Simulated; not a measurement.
NdN

Input file:

```
crystal:
  lattice:
    - [0.0, 2.5829938727, 2.5829938727]
    - [2.5829938727, 0.0, 2.5829938727]
    - [2.5829938727, 2.5829938727, 0.0]
  atoms:
    - { symbol: Nd, position: [0.5, 0.5, 0.5], spin: 3.0 }
    - { symbol: "N", position: [0.0, 0.0, 0.0] }
hamiltonian:
  xc: lda
  pseudopotentials: { kind: paw }
magnetization:
  spin_polarized: true
kpoints:
  mp_grid: { grid: [9, 9, 9] }
scf:
  occupations: { method: fermi_dirac, width: 0.05 }
output:
  forces: true
  stress: true
  eigenvalues: true
  write_density: true
  write_potential: true
  elf: true
  volumetric_format: npy
```

Launched as:

```sh
dft run input.yaml --threads 2 --pin off --max-ram 5632MiB --backend cpu --events-out ev --progress --plain --runs-dir out
```

Below, planes, directions and counts refer to the conventional cell (a = 5.17 Å, b = 5.17 Å, c = 5.17 Å, α = 90.00°, β = 90.00°, γ = 90.00°).

Space group Fm-3m; computed pressure about −17 GPa in this cell; the SCF solution may not be the lowest one; no Hubbard U on the f states and no spin–orbit coupling; the program warned that an open shell was started evenly filled; spin-polarised.

These are results of Kohn-Sham DFT of a periodic cell, LDA, built-in PAW, not measurements.

Core electrons are frozen (PAW), and the valence fields are smoothed inside the atomic spheres.

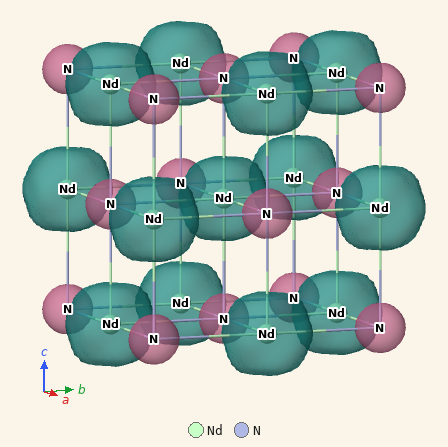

Figure 1. Isosurfaces of the spin density at +0.1 (teal) and −0.1 e/Å³ (pink), seen slightly off an axis. Sticks mark near contacts.

Which atoms carry the moments, and with what signs?

The spin density sits on Nd: +2.9 μB (×4) in one cell of 8 atoms, with smaller moments on N (up to −0.22 μB): parallel moments, as they must be, since the calculation's own cell holds one magnetic site. The cell of the calculation (2 atoms) carries 3.0 μB of net spin moment.

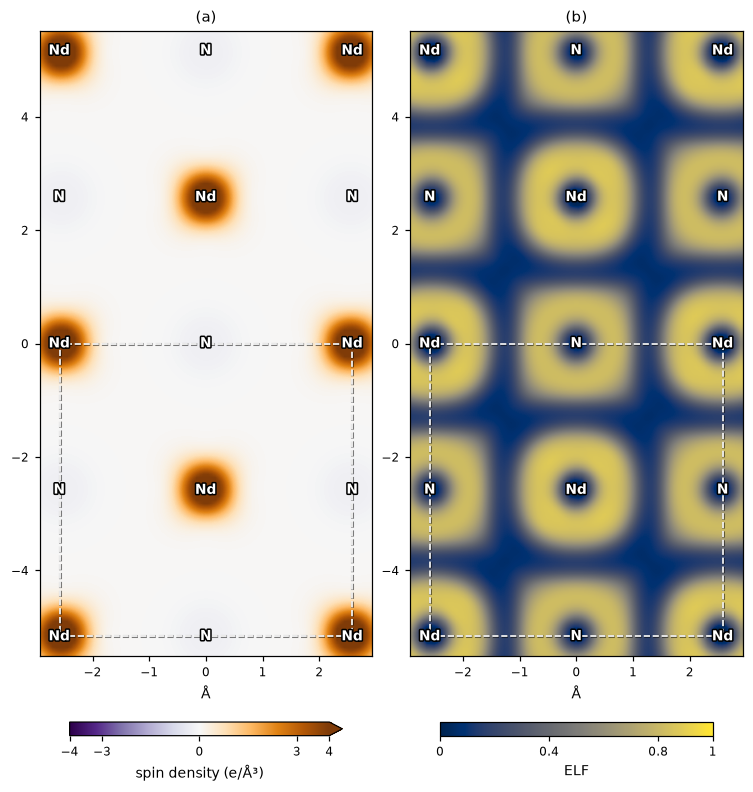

Figure 2. (a) spin density (up minus down); (b) electron localisation function on the (100) plane of the conventional cell.

Read the bonding off the picture.

The section cuts through Nd and N sites.
Nd–N (2.58 Å): the ELF peaks at about 0.80 in the valence shell of N, 0.7 Å from its nucleus, and drops to about 0.15 between the two atoms: no localised pair shows between them.
The features right at Nd lie inside the PAW spheres, where the map follows smoothed inner orbitals and isn't to be read closely.

The LDA single point behind this (2 atoms in its input) took 8.4 s on 2 threads of Intel Xeon Platinum 8259CL (Skylake/Cascade Lake), with a peak memory of 0.38 GiB. The host was shared, so the time is rough. The program was a development build.
